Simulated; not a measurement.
# C₂H₅NOSi: a few dozen steps of dynamics

Aim: follow C₂H₅NOSi for 50 steps with a Langevin thermostat (1000 K) and see how far bonds stretch and how energy moves between motion and potential.

Method: r2SCAN/def2-SVP; program: unnamed code, Gaussian basis.

## (1) Structure used throughout

The structure was relaxed beforehand with PBE0-D4/def2-TZVP.

SMILES `CO[SiH2]C#N`, 10 atoms, charge 0, spin multiplicity 1.

Atoms are counted from 1 here; the program's logs count them from 0.

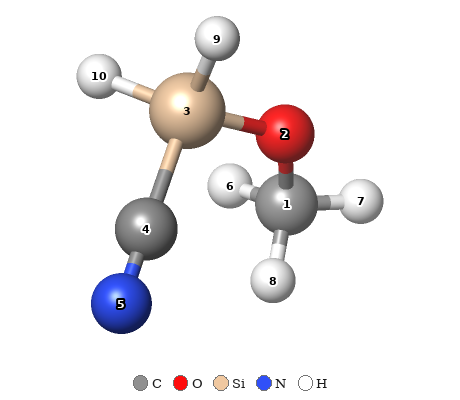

The geometry (carbon grey, oxygen red, silicon light orange, nitrogen blue, hydrogen white); atoms are numbered from 1 in the order of the file.

## (2) Dynamics

Contents of in.yaml:

```yaml
crystal:
  periodic: [false, false, false]
  atoms:
    - {symbol: C, position_ang: [-1.256788, 0.507013, -0.785520]}
    - {symbol: O, position_ang: [-0.000523, 0.982103, -0.339984]}
    - {symbol: Si, position_ang: [0.909830, 0.245969, 0.786459]}
    - {symbol: C, position_ang: [1.302382, -1.482235, 0.223400]}
    - {symbol: N, position_ang: [1.515231, -2.554880, -0.138908]}
    - {symbol: H, position_ang: [-1.966509, 0.423165, 0.044081]}
    - {symbol: H, position_ang: [-1.646583, 1.222104, -1.509853]}
    - {symbol: H, position_ang: [-1.158027, -0.469305, -1.269655]}
    - {symbol: H, position_ang: [2.175901, 0.989479, 0.910726]}
    - {symbol: H, position_ang: [0.208384, 0.085389, 2.082155]}
basis:
  gaussian: {orbitals: def2-SVP}
hamiltonian: {xc: {name: r2SCAN}}
md: {timestep: 2 fs, n_steps: 50, ensemble: nvt_langevin, temperature: 1000, initial_velocities: maxwell_boltzmann, friction: 0.01, seed: 665}
```

Started as:

```
> dft run in.yaml --threads 4 --pin off --events-out ev --progress --plain --max-ram 10444MiB
```

The log of the run:

```text
Functional definition: r2SCAN
  name "r2SCAN"
  cite "Furness, Kaplan, Ning, Perdew & Sun, J. Phys. Chem. Lett. 11, 8208 (2020) doi:10.1021/acs.jpclett.0c02405"
  cite "Furness, Kaplan, Ning, Perdew & Sun, J. Phys. Chem. Lett. 11, 9248 (2020) doi:10.1021/acs.jpclett.0c03077"
  parent r2scan
  parameter k0 = 0.174
  parameter k1 = 0.065
  parameter a1 = 4.9479
  exchange = r2scan_x(k0 = k0, k1 = k1, a1 = a1)
  correlation = r2scan_c
1117 factors; their error is unknown
mean field evaluation 1: about -13552.5487 eV, gradient 5.6e1 eV
mean field evaluation 2: about -13535.1425 eV, gradient 1.1e2 eV
mean field evaluation 4: about -13559.3113 eV, gradient 1.0e1 eV
mean field evaluation 8: about -13559.5418 eV, gradient 1.8e-1 eV
mean field evaluation 16: about -13559.4775 eV, gradient 2.6e-5 eV
mean field -13559.47748253 eV, -498.3016065391 hartree, gradient 2.6e-5 eV, S^2 0.000000; 0 other end points of the search recorded, 0 dependent functions left out
the calculation of the forces begins
reference -13559.47749172 eV, -498.3016068767 hartree; 23, 23 occupied and 76, 76 virtual orbitals, 1117 factors
md step     0: t =     0.00 fs  T =   900.0 K  F+E_penalty+E_count = -13559.47748253 eV  E_kin = 1.163340 eV  (27 SCF iters)
these checks for a lower state are left out or cut short: starts, cluster_reference, orbital_swaps, neighbouring_geometries, increment
1117 factors; their error is unknown
mean field -13559.15953878 eV, -498.2899223219 hartree, gradient 9.0e-6 eV, S^2 0.000000; 0 other end points of the search recorded, 0 dependent functions left out
the calculation of the forces begins
reference -13559.15954788 eV, -498.2899226563 hartree; 23, 23 occupied and 76, 76 virtual orbitals, 1117 factors
md step     1: t =     2.00 fs  T =   616.0 K  F+E_penalty+E_count = -13559.15953878 eV  E_kin = 0.796252 eV  (31 SCF iters)
these checks for a lower state are left out or cut short: starts, cluster_reference, orbital_swaps, neighbouring_geometries, increment
1117 factors; their error is unknown
mean field -13559.29397055 eV, -498.2948625981 hartree, gradient 2.7e-5 eV, S^2 0.000000; 0 other end points of the search recorded, 0 dependent functions left out
the calculation of the forces begins
reference -13559.29397977 eV, -498.2948629370 hartree; 23, 23 occupied and 76, 76 virtual orbitals, 1117 factors
md step     2: t =     4.00 fs  T =   567.7 K  F+E_penalty+E_count = -13559.29397055 eV  E_kin = 0.733820 eV  (30 SCF iters)
[... from here on, the SCF cycles and remarks between the steps are left out ...]
md step     3: t =     6.00 fs  T =   462.8 K  F+E_penalty+E_count = -13559.03508168 eV  E_kin = 0.598161 eV  (30 SCF iters)
md step     4: t =     8.00 fs  T =   403.4 K  F+E_penalty+E_count = -13558.83481459 eV  E_kin = 0.521460 eV  (31 SCF iters)
md step     5: t =    10.00 fs  T =   604.1 K  F+E_penalty+E_count = -13559.00185502 eV  E_kin = 0.780912 eV  (32 SCF iters)
md step     6: t =    12.00 fs  T =   504.3 K  F+E_penalty+E_count = -13558.74278546 eV  E_kin = 0.651829 eV  (31 SCF iters)
md step     7: t =    14.00 fs  T =   583.4 K  F+E_penalty+E_count = -13558.94918621 eV  E_kin = 0.754139 eV  (30 SCF iters)
md step     8: t =    16.00 fs  T =   479.7 K  F+E_penalty+E_count = -13558.75642531 eV  E_kin = 0.620112 eV  (31 SCF iters)
md step     9: t =    18.00 fs  T =   415.1 K  F+E_penalty+E_count = -13558.64094565 eV  E_kin = 0.536586 eV  (31 SCF iters)
md step    10: t =    20.00 fs  T =   641.5 K  F+E_penalty+E_count = -13558.99195698 eV  E_kin = 0.829192 eV  (31 SCF iters)
md step    11: t =    22.00 fs  T =   708.3 K  F+E_penalty+E_count = -13559.04774844 eV  E_kin = 0.915612 eV  (31 SCF iters)
md step    12: t =    24.00 fs  T =   709.7 K  F+E_penalty+E_count = -13558.99509612 eV  E_kin = 0.917410 eV  (31 SCF iters)
md step    13: t =    26.00 fs  T =   771.8 K  F+E_penalty+E_count = -13558.98192354 eV  E_kin = 0.997649 eV  (31 SCF iters)
md step    14: t =    28.00 fs  T =   658.6 K  F+E_penalty+E_count = -13558.81899220 eV  E_kin = 0.851340 eV  (30 SCF iters)
md step    15: t =    30.00 fs  T =   647.1 K  F+E_penalty+E_count = -13558.77809912 eV  E_kin = 0.836471 eV  (30 SCF iters)
md step    16: t =    32.00 fs  T =   643.0 K  F+E_penalty+E_count = -13558.73952644 eV  E_kin = 0.831185 eV  (30 SCF iters)
md step    17: t =    34.00 fs  T =   518.0 K  F+E_penalty+E_count = -13558.61494914 eV  E_kin = 0.669522 eV  (28 SCF iters)
md step    18: t =    36.00 fs  T =   550.8 K  F+E_penalty+E_count = -13558.67007436 eV  E_kin = 0.711978 eV  (31 SCF iters)
md step    19: t =    38.00 fs  T =   570.6 K  F+E_penalty+E_count = -13558.56107003 eV  E_kin = 0.737544 eV  (32 SCF iters)
md step    20: t =    40.00 fs  T =   502.0 K  F+E_penalty+E_count = -13558.47920786 eV  E_kin = 0.648910 eV  (31 SCF iters)
md step    21: t =    42.00 fs  T =   747.7 K  F+E_penalty+E_count = -13558.70690703 eV  E_kin = 0.966479 eV  (30 SCF iters)
md step    22: t =    44.00 fs  T =   880.6 K  F+E_penalty+E_count = -13558.75135568 eV  E_kin = 1.138306 eV  (29 SCF iters)
md step    23: t =    46.00 fs  T =  1173.9 K  F+E_penalty+E_count = -13558.99102290 eV  E_kin = 1.517330 eV  (31 SCF iters)
md step    24: t =    48.00 fs  T =   872.3 K  F+E_penalty+E_count = -13558.61072569 eV  E_kin = 1.127585 eV  (31 SCF iters)
md step    25: t =    50.00 fs  T =   671.1 K  F+E_penalty+E_count = -13558.38453566 eV  E_kin = 0.867506 eV  (31 SCF iters)
md step    26: t =    52.00 fs  T =   712.6 K  F+E_penalty+E_count = -13558.55967333 eV  E_kin = 0.921060 eV  (32 SCF iters)
md step    27: t =    54.00 fs  T =   550.8 K  F+E_penalty+E_count = -13558.25680018 eV  E_kin = 0.711909 eV  (32 SCF iters)
md step    28: t =    56.00 fs  T =   682.3 K  F+E_penalty+E_count = -13558.50865072 eV  E_kin = 0.881959 eV  (30 SCF iters)
md step    29: t =    58.00 fs  T =   708.7 K  F+E_penalty+E_count = -13558.53718563 eV  E_kin = 0.916033 eV  (31 SCF iters)
md step    30: t =    60.00 fs  T =   483.8 K  F+E_penalty+E_count = -13558.35450162 eV  E_kin = 0.625319 eV  (30 SCF iters)
md step    31: t =    62.00 fs  T =   751.2 K  F+E_penalty+E_count = -13558.58574465 eV  E_kin = 0.971001 eV  (32 SCF iters)
md step    32: t =    64.00 fs  T =   804.9 K  F+E_penalty+E_count = -13558.57088597 eV  E_kin = 1.040453 eV  (31 SCF iters)
md step    33: t =    66.00 fs  T =   850.9 K  F+E_penalty+E_count = -13558.66284942 eV  E_kin = 1.099819 eV  (31 SCF iters)
md step    34: t =    68.00 fs  T =   870.4 K  F+E_penalty+E_count = -13558.49850111 eV  E_kin = 1.125045 eV  (31 SCF iters)
md step    35: t =    70.00 fs  T =   860.1 K  F+E_penalty+E_count = -13558.41971752 eV  E_kin = 1.111768 eV  (30 SCF iters)
md step    36: t =    72.00 fs  T =   939.7 K  F+E_penalty+E_count = -13558.73457216 eV  E_kin = 1.214626 eV  (28 SCF iters)
md step    37: t =    74.00 fs  T =   839.6 K  F+E_penalty+E_count = -13558.68342913 eV  E_kin = 1.085257 eV  (31 SCF iters)
md step    38: t =    76.00 fs  T =   828.3 K  F+E_penalty+E_count = -13558.67351692 eV  E_kin = 1.070636 eV  (30 SCF iters)
md step    39: t =    78.00 fs  T =   915.8 K  F+E_penalty+E_count = -13558.89066285 eV  E_kin = 1.183789 eV  (31 SCF iters)
md step    40: t =    80.00 fs  T =   856.3 K  F+E_penalty+E_count = -13558.81073123 eV  E_kin = 1.106857 eV  (31 SCF iters)
md step    41: t =    82.00 fs  T =   804.0 K  F+E_penalty+E_count = -13558.76217574 eV  E_kin = 1.039277 eV  (30 SCF iters)
md step    42: t =    84.00 fs  T =   843.9 K  F+E_penalty+E_count = -13558.97015324 eV  E_kin = 1.090867 eV  (30 SCF iters)
md step    43: t =    86.00 fs  T =   785.6 K  F+E_penalty+E_count = -13558.80359483 eV  E_kin = 1.015404 eV  (31 SCF iters)
md step    44: t =    88.00 fs  T =   948.4 K  F+E_penalty+E_count = -13558.98855748 eV  E_kin = 1.225927 eV  (31 SCF iters)
md step    45: t =    90.00 fs  T =   735.3 K  F+E_penalty+E_count = -13558.68571067 eV  E_kin = 0.950470 eV  (31 SCF iters)
md step    46: t =    92.00 fs  T =   722.7 K  F+E_penalty+E_count = -13558.69598982 eV  E_kin = 0.934201 eV  (31 SCF iters)
md step    47: t =    94.00 fs  T =   864.9 K  F+E_penalty+E_count = -13558.95165377 eV  E_kin = 1.117930 eV  (31 SCF iters)
md step    48: t =    96.00 fs  T =   794.2 K  F+E_penalty+E_count = -13558.64969588 eV  E_kin = 1.026525 eV  (31 SCF iters)
md step    49: t =    98.00 fs  T =   890.7 K  F+E_penalty+E_count = -13558.76491520 eV  E_kin = 1.151282 eV  (30 SCF iters)
these checks for a lower state are left out or cut short: starts, cluster_reference, orbital_swaps, neighbouring_geometries, increment
1117 factors; their error is unknown
mean field -13558.77935329 eV, -498.2759507625 hartree, gradient 1.1e-5 eV, S^2 0.000000; 0 other end points of the search recorded, 0 dependent functions left out
the calculation of the forces begins
reference -13558.77936278 eV, -498.2759511114 hartree; 23, 23 occupied and 76, 76 virtual orbitals, 1117 factors
1117 factors; their error is unknown
mean field evaluation 416: about -13558.7793 eV, gradient 1.7e-1 eV
mean field -13558.77935329 eV, -498.2759507625 hartree, gradient 1.2e-5 eV, S^2 0.000000; 1 other end points of the search recorded, 0 dependent functions left out
the calculation of the forces begins
reference -13558.77936278 eV, -498.2759511114 hartree; 23, 23 occupied and 76, 76 virtual orbitals, 1117 factors
md step    50: t =   100.00 fs  T =   973.1 K  F+E_penalty+E_count = -13558.77935329 eV  E_kin = 1.257767 eV  (28 SCF iters)
Total energy: -13558.77936278 eV, -498.2759511114 hartree
Atom 0 at    -0.657682     0.713764    -1.490372 Å, force     1.359292    -1.772160    -1.276132 eV/Å
Atom 1 at    -0.304952     0.829862    -0.091299 Å, force     1.705960    -1.736467    -0.616198 eV/Å
Atom 2 at     1.115495     0.005894     0.588385 Å, force    -2.920904     1.351320     0.455405 eV/Å
Atom 3 at     1.084098    -1.820802     0.438518 Å, force    -0.188816     2.364593    -0.281525 eV/Å
Atom 4 at     1.028375    -2.961885     0.444358 Å, force    -0.076890    -2.964841    -0.045391 eV/Å
Atom 5 at    -1.571257     0.085599    -1.774535 Å, force     0.654218     0.595654     1.180929 eV/Å
Atom 6 at    -0.834590     1.721225    -1.886457 Å, force     0.170917     0.099930    -0.120358 eV/Å
Atom 7 at     0.185474     0.144789    -2.145387 Å, force    -1.421967     1.484511     1.312851 eV/Å
Atom 8 at     2.478413     0.343318     0.186942 Å, force     0.267960     0.505094    -0.401201 eV/Å
Atom 9 at     0.781286     0.232695     2.030886 Å, force     0.450229     0.072366    -0.208380 eV/Å
Dipole moment:     0.111848     0.550683    -0.285113 e Å
```

Wall time 2.1 min (4 threads of Arm Neoverse N1, shared host).

## (3) The trajectory

Every 4 steps, with energies from the start:

| time (fs) | T (K) | potential (meV) | C1–H8 (Å) |
| --- | --- | --- | --- |
| 0.0 | 900 | 0.0 | 1.094 |
| 8.0 | 403 | 642.7 | 1.207 |
| 16.0 | 480 | 721.1 | 1.174 |
| 24.0 | 710 | 482.4 | 1.042 |
| 32.0 | 643 | 738.0 | 1.098 |
| 40.0 | 502 | 998.3 | 1.182 |
| 48.0 | 872 | 866.8 | 1.221 |
| 56.0 | 682 | 968.8 | 1.084 |
| 64.0 | 805 | 906.6 | 1.017 |
| 72.0 | 940 | 742.9 | 1.145 |
| 80.0 | 856 | 666.8 | 1.237 |
| 88.0 | 948 | 488.9 | 1.091 |
| 96.0 | 794 | 827.8 | 1.003 |

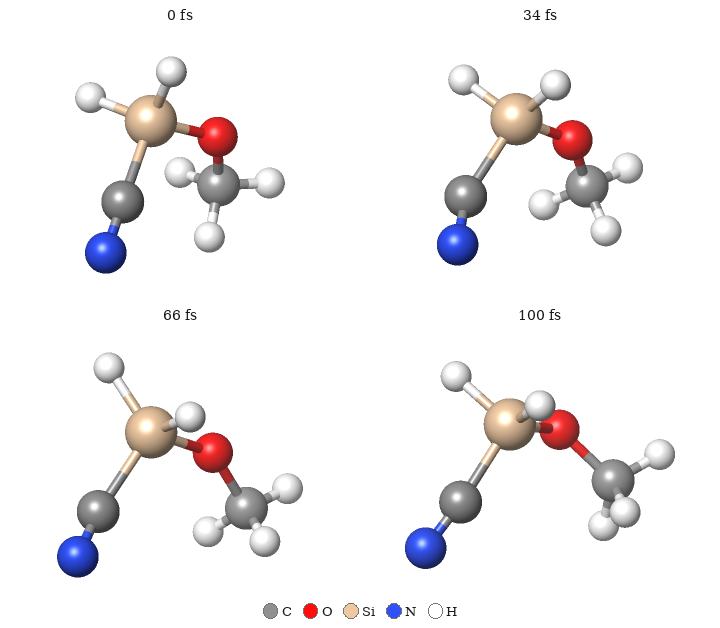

Four frames; sticks are those of the first frame.

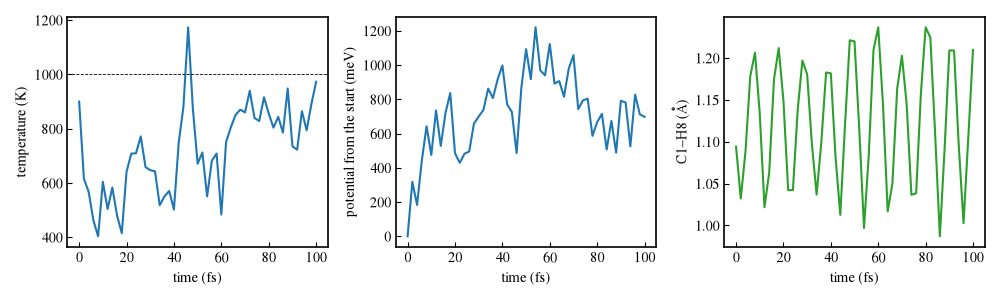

Temperature (the set value dashed), potential energy and the bond that swings most.

Positions (Å) and forces (eV/Å) at 100.0 fs:

```xyz
10

C    -0.658    0.714   -1.490    1.359   -1.772   -1.276
O    -0.305    0.830   -0.091    1.706   -1.736   -0.616
Si    1.115    0.006    0.588   -2.921    1.351    0.455
C     1.084   -1.821    0.439   -0.189    2.365   -0.282
N     1.028   -2.962    0.444   -0.077   -2.965   -0.045
H    -1.571    0.086   -1.775    0.654    0.596    1.181
H    -0.835    1.721   -1.886    0.171    0.100   -0.120
H     0.185    0.145   -2.145   -1.422    1.485    1.313
H     2.478    0.343    0.187    0.268    0.505   -0.401
H     0.781    0.233    2.031    0.450    0.072   -0.208
```

## (4) Results

```
                         quantity                          value
                           length             50 steps of 2.0 fs
temperature, first and last frame                     900, 973 K
         temperature, second half  mean 796 K, from 484 to 973 K
           swing of the potential                       1221 meV
                   range of C1–H8               0.987 to 1.237 Å
```

From 900 K at the start the temperature swings between 403 and 1174 K: with 10 atoms there is no steady value. C1–H8 swings most, by 0.25 Å; no bond breaks. A run of 100 fs gives no averages.
